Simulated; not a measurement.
# Os: electrical resistivity against temperature

Osmium (Os) in the hexagonal space group P6₃/mmc; a = 2.752 Å and c = 4.353 Å. Computed with PBE: phonons by linear response on 8 × 8 × 4 wavevectors and couplings interpolated to a 42 × 42 × 24 mesh, at the computed lattice constants.

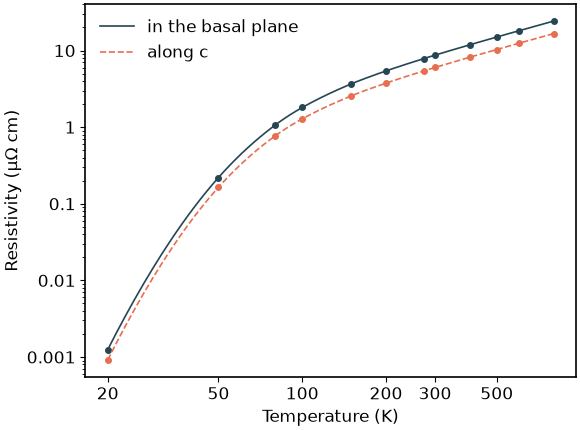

At 300 K scattering by phonons gives 8.71 μΩ cm in the basal plane and 6.01 μΩ cm along c. Above room temperature the resistivity in the basal plane rises as T to the power 1.04, almost in proportion to T. Between 20 and 50 K the resistivity rises as T to the power 5.6: fewer phonons are excited, and those that are scatter electrons through small angles. Impurities, defects and surfaces, which add to the resistivity of a real sample, are left out.

Spin–orbit coupling is left out; with Os in the crystal it can change these values noticeably.

Cost of the run (DFPT phonons and electron-phonon coupling, PBE, Os, 2 atoms, k-mesh 24×24×12, cutoff 420 eV, q-mesh 8×8×4, dense mesh 42×42×24): 7.8 min of wall time on 1 × NVIDIA GB200 (shared by up to 2 runs) with 16 threads of Arm Neoverse V2, shared host.
